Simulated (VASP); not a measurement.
# SrB₆: density of states

SrB₆ (space group Pm3̄m, No. 221), with a = 4.193 Å. Computed with r²SCAN in VASP (8 × 8 × 8 k-points). The cell was relaxed with r²SCAN. Zero is the Fermi level.

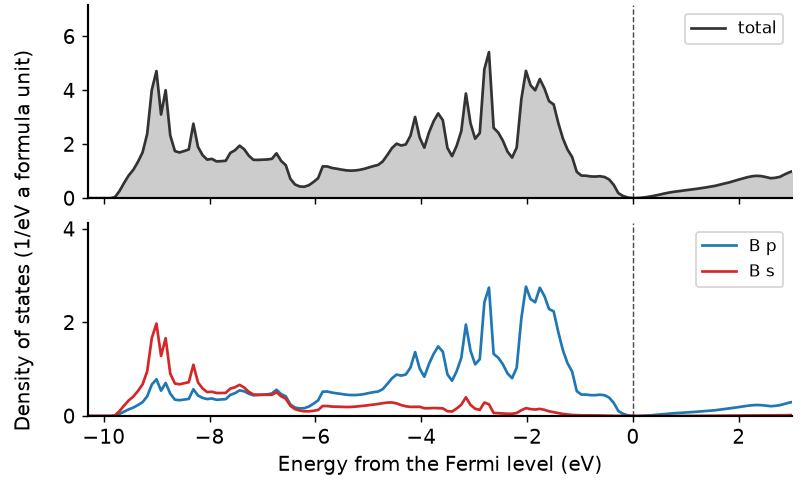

The density of states at the Fermi level is 0 per eV and formula unit. That is little: over the 2 eV below, the mean is 1.8, so the Fermi level sits in a dip. The filled states reach without a break from zero down to about −9.8 eV and hold 18 electrons a formula unit; taken together they are mainly B p (about 40 %). The run's other 10 electrons a formula unit lie deeper. The curves by orbital and the shares of the total count only what lies inside spheres round the atoms; the rest lies between them.

The run (VASP, SCF and DOS, r2SCAN, SrB6, 7 atoms, k-mesh 8×8×8, cutoff 420 eV) took 29 s on 4 MPI ranks of Intel Xeon Platinum 8488C (Sapphire Rapids), shared host.
